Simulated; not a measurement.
# C₂H₃F₃: geometry optimisation

What shape does C₂H₃F₃ take? The plan is to relax it.

Program: an electronic-structure code, Gaussian basis. Level of theory: RKS PBE0-D4/def2-TZVP. These are calculated values, not measurements.

The runs, in order: relaxation at PBE0-D4/def2-TZVP.

1 further run of the same task is left out (set aside as unsound or not needed).

**The experiment to reproduce.**

NIST CCCBDB Release 22 (SRD 101), experimental dipoles reports, for the gas of C2H3F3: dipole moment 1.58 D.

How close the calculation comes is told below.

**1. Where the work starts**

SMILES `FCC(F)F`, 8 atoms, charge 0, spin multiplicity 1.

Atoms are counted from 1 here; the program's logs count them from 0.

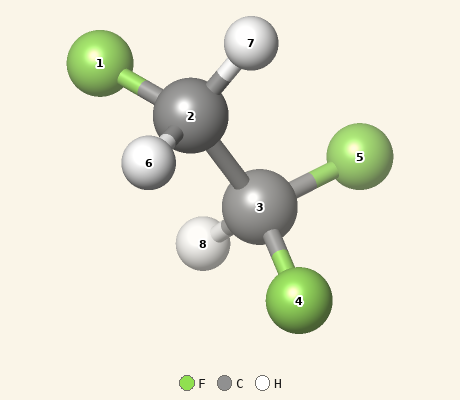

As it starts; fluorine green, carbon grey, hydrogen white; atoms are numbered from 1 in the order of the file.

The start is a GFN2-xTB geometry.

**2. Optimising with PBE0-D4/def2-TZVP**

The input, in.yaml:

```yaml
crystal:
  periodic: [false, false, false]
  atoms:
    - {symbol: F, position_ang: [-1.082340, 1.322330, 0.518910]}
    - {symbol: C, position_ang: [0.049460, 0.560350, 0.545920]}
    - {symbol: C, position_ang: [-0.049770, -0.549260, -0.501830]}
    - {symbol: F, position_ang: [0.592930, -1.656420, -0.064470]}
    - {symbol: F, position_ang: [0.553750, -0.192850, -1.656390]}
    - {symbol: H, position_ang: [0.128630, 0.116260, 1.543610]}
    - {symbol: H, position_ang: [0.901930, 1.215150, 0.339170]}
    - {symbol: H, position_ang: [-1.094590, -0.815560, -0.724910]}
basis:
  gaussian: {orbitals: def2-TZVP}
hamiltonian: {xc: pbe0, dispersion: d4}
relax: {f_tol: 0.005, max_steps: 150}
```

Started as:

```bash
$ dft run in.yaml --threads 2 --pin off --events-out ev --progress --plain --max-ram 32768MiB --backend cuda --devices 0, --max-vram 18GiB
```

Output (excerpt; [...] marks lines left out):

```text
Functional definition: PBE0
  name "PBE0"
  cite "Adamo & Barone, J. Chem. Phys. 110, 6158 (1999) doi:10.1063/1.478522"
  cite "Perdew, Burke & Ernzerhof, Phys. Rev. Lett. 77, 3865 (1996) doi:10.1103/PhysRevLett.77.3865"
  parent pbe
[...]
960 factors; their error is unknown
[...]
mean field -10267.46480728 eV, -377.3223721299 hartree, gradient 5.6e-5 eV, S^2 0.000000; 0 other end points of the search recorded, 0 dependent functions left out
[...]
reference -10267.46482749 eV, -377.3223728727 hartree; 21, 21 occupied and 152, 152 virtual orbitals, 960 factors
relax step   1: F+E_penalty+E_count = -10267.54828898 eV  Δ(F+E_penalty+E_count) = +0.000e0 eV  max|allowed force component| = 3.883e-1 eV/Å  Δτ_max = 0.0000 Å  (27 SCF iters, accepted)
[...]
relax step   3: F+E_penalty+E_count = -10267.58304265 eV  Δ(F+E_penalty+E_count) = -1.598e-2 eV  max|allowed force component| = 2.395e-1 eV/Å  Δτ_max = 0.0720 Å  (30 SCF iters, accepted)
[...]
relax step   5: F+E_penalty+E_count = -10267.60517239 eV  Δ(F+E_penalty+E_count) = -2.816e-3 eV  max|allowed force component| = 2.702e-1 eV/Å  Δτ_max = 0.0701 Å  (30 SCF iters, accepted)
[...]
relax step   7: F+E_penalty+E_count = -10267.61429143 eV  Δ(F+E_penalty+E_count) = -4.847e-4 eV  max|allowed force component| = 7.438e-3 eV/Å  Δτ_max = 0.0088 Å  (31 SCF iters, accepted)
[...]
relax step   8: F+E_penalty+E_count = -10267.61430771 eV  Δ(F+E_penalty+E_count) = -1.627e-5 eV  max|allowed force component| = 6.094e-3 eV/Å  Δτ_max = 0.0021 Å  (32 SCF iters, accepted)
[...]
relax step   9: F+E_penalty+E_count = -10267.61430881 eV  Δ(F+E_penalty+E_count) = -1.104e-6 eV  max|allowed force component| = 6.044e-4 eV/Å  Δτ_max = 0.0003 Å  (31 SCF iters, accepted)
960 factors; their error is unknown
[...]
mean field -10267.53011801 eV, -377.3247722551 hartree, gradient 1.1e-5 eV, S^2 0.000000; 1 other end points of the search recorded, 0 dependent functions left out
[...]
reference -10267.53013802 eV, -377.3247729905 hartree; 21, 21 occupied and 152, 152 virtual orbitals, 960 factors
Total energy: -10267.61432882 eV, -377.3278669453 hartree
Atom 0 at    -0.933166     1.479764     0.307370 Å, force    -0.000055    -0.000001    -0.000066 eV/Å
Atom 1 at     0.037329     0.541070     0.550626 Å, force     0.000520     0.000304     0.000604 eV/Å
Atom 2 at    -0.057890    -0.552333    -0.484542 Å, force    -0.000417    -0.000430    -0.000202 eV/Å
Atom 3 at     0.815062    -1.533847    -0.146971 Å, force     0.000151     0.000028     0.000143 eV/Å
Atom 4 at     0.296106    -0.081234    -1.700797 Å, force     0.000176     0.000193    -0.000261 eV/Å
Atom 5 at    -0.117161     0.114344     1.544955 Å, force    -0.000022     0.000006    -0.000224 eV/Å
Atom 6 at     1.021878     1.013034     0.492570 Å, force    -0.000043     0.000106     0.000054 eV/Å
Atom 7 at    -1.062157    -0.980797    -0.563201 Å, force    -0.000310    -0.000205    -0.000049 eV/Å
Dipole moment:    -0.045132    -0.086505     0.295735 e Å
```

Wall time 11 s (1 × H100 (card shared with other runs) with 2 threads of AMD EPYC 7R13, shared host); peak host memory 0.82 GiB.

Step by step:

```
step  energy from step 1 (eV)  largest force component (eV/Å)
   1                   0.0000                          0.3883
   2                  -0.0188                          0.1634
   3                  -0.0348                          0.2395
   4                  -0.0541                          0.2790
   5                  -0.0569                          0.2702
   6                  -0.0655                          0.0385
   7                  -0.0660                          0.0074
   8                  -0.0660                          0.0061
   9                  -0.0660                          0.0006
```

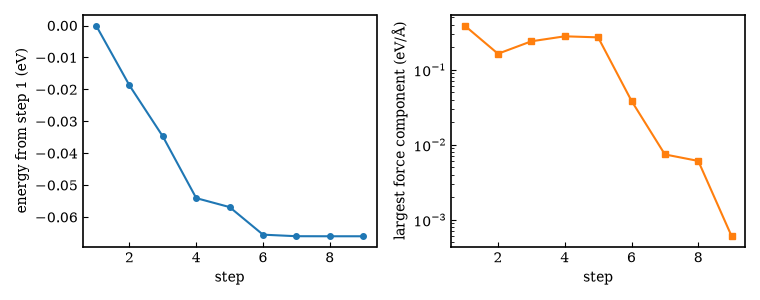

Energy and largest force along the relaxation.

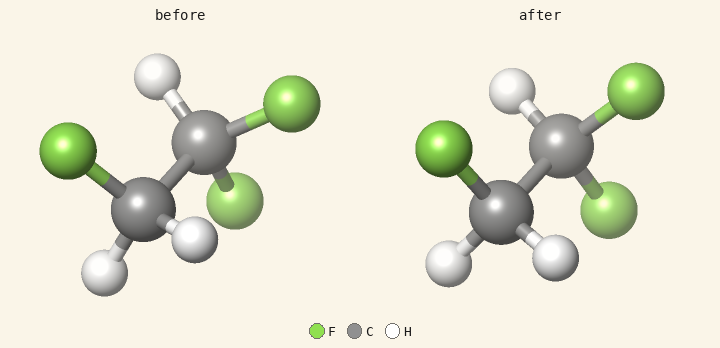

Before and after, at one scale.

Close pairs (by a distance rule), those that changed most:

```
 bond  before (Å)  after (Å)  change (Å)
C2–C3       1.529      1.509      -0.021
F1–C2       1.365      1.372      +0.007
C3–H8       1.101      1.095      -0.006
C3–F4       1.353      1.356      +0.003
C2–H6       1.095      1.093      -0.002
C2–H7       1.095      1.093      -0.001
C3–F5       1.351      1.351      +0.001
```

Mulliken charges at the end point, from the run's report:

```
atom  value (e)
  F1      -0.22
  C2       0.02
  C3       0.25
  F4      -0.19
  F5      -0.18
  H6       0.11
  H7       0.12
  H8       0.08
```

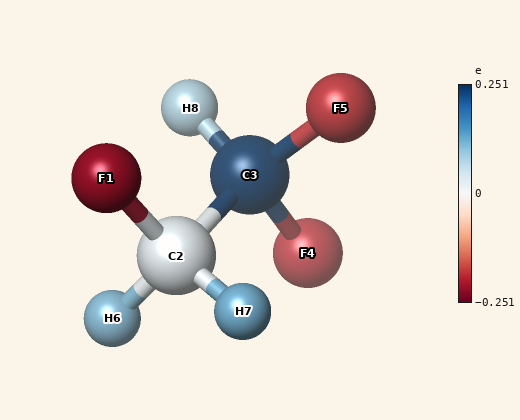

Mulliken charges at the end point, from the run's report, as colours on the atoms.

**3. Outcome**

| quantity | value |
| --- | --- |
| point group | C1 |
| steps | 9 |
| shift from the start (rms) | 0.234 Å |
| total energy | -10267.6143 eV |
| dispersion term | -84 meV |
| dipole moment | 1.50 D |

**Reading.** The relaxed geometry lies 0.23 Å (rms) from the start; the bond that changed most is C2–C3, from 1.529 to 1.509 Å. No vibrations were run, so it is not proven to be a minimum. The largest Mulliken charge, +0.25 e, sits on C3.

Measured value: 1.58 D (NIST CCCBDB Release 22 (SRD 101), experimental dipoles); the calculated dipole, 1.50 D, differs by -0.08 D.
